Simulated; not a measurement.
# Heat capacity of Mg from its phonons

Magnesium (Mg, space group P6₃/mmc, No. 194), a = 3.209 Å and c = 5.210 Å. The phonons behind the curve were computed with PBEsol by density-functional perturbation theory on 3 × 3 × 2 wavevectors (a plane-wave cutoff of 420 eV and 18 × 18 × 10 k-points).

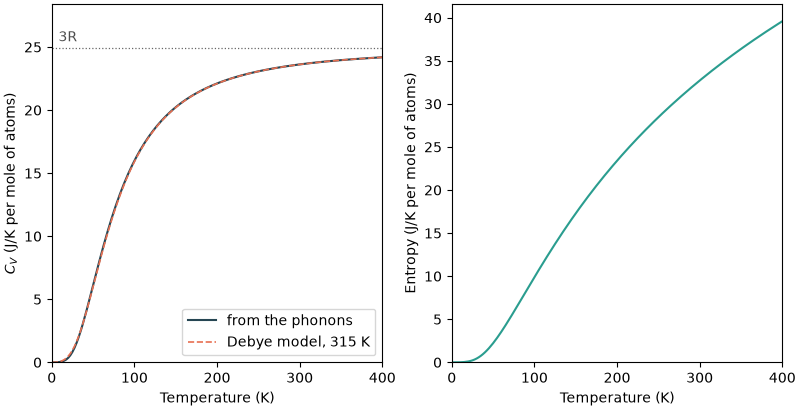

At 300 K the heat capacity is 23.6 J/K per mole of atoms, 95 % of the classical 3R = 24.9. Half of 3R is reached at 78 K and 90 % at 214 K. The highest phonon frequency is 239 cm⁻¹, which corresponds to 344 K: far below that temperature the stiffest modes are hardly excited. The dashed line is a Debye model with 315 K, taken from the second moment of the spectrum. It departs most near 22 K, where it is 0.1 J/K higher than the sum over the computed modes. The vibrational entropy at 300 K is 32.7 J/K per mole of atoms. All of this is harmonic, at constant volume.

Run time: 89 s on 4 threads of Intel Xeon Platinum 8375C at 2.90GHz (Ice Lake), shared host (DFPT phonons, PBEsol, Mg, 2 atoms, k-mesh 18×18×10, cutoff 420 eV, q-mesh 3×3×2).
